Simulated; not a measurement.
# Quasi-harmonic free energies of diamond

Diamond (C, space group Fd3̄m, No. 227). Phonons at six volumes (LDA) give the vibrational free energy that is added to the static energy. Triangles mark the minima; the curves are shifted so that they don't overlap.

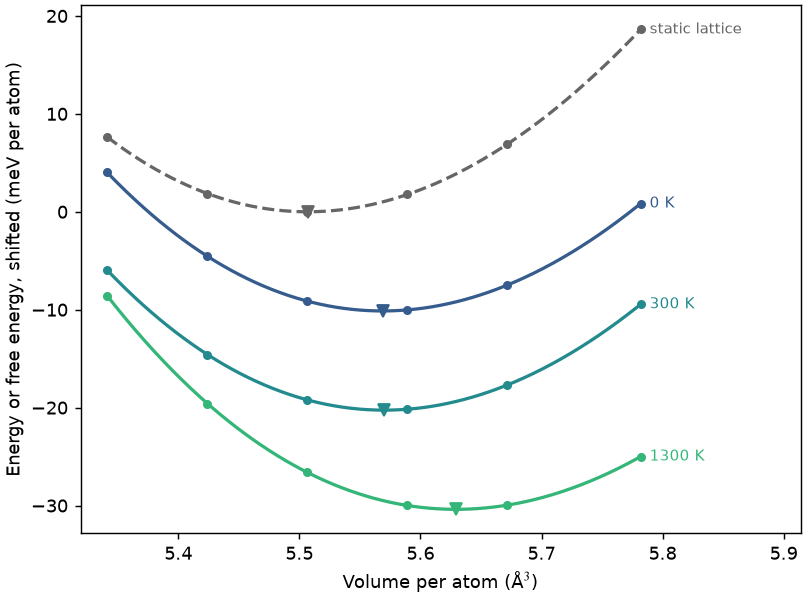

Zero-point vibrations alone move the best volume from 5.51 to 5.57 Å³ per atom, by 1.12 %. At 1300 K the minimum lies at 5.63 Å³, 1.1 % above that at 0 K. Where phonons soften on expansion, a larger volume gains entropy, and with temperature that outweighs the elastic cost.

Unless a measurement is named, the values are calculated.

Run time: 26 s on 8 threads of Arm Neoverse V2, shared host (DFPT phonons, LDA, C, 2 atoms, k-mesh 12×12×12, cutoff 420 eV, q-mesh 6×6×6).
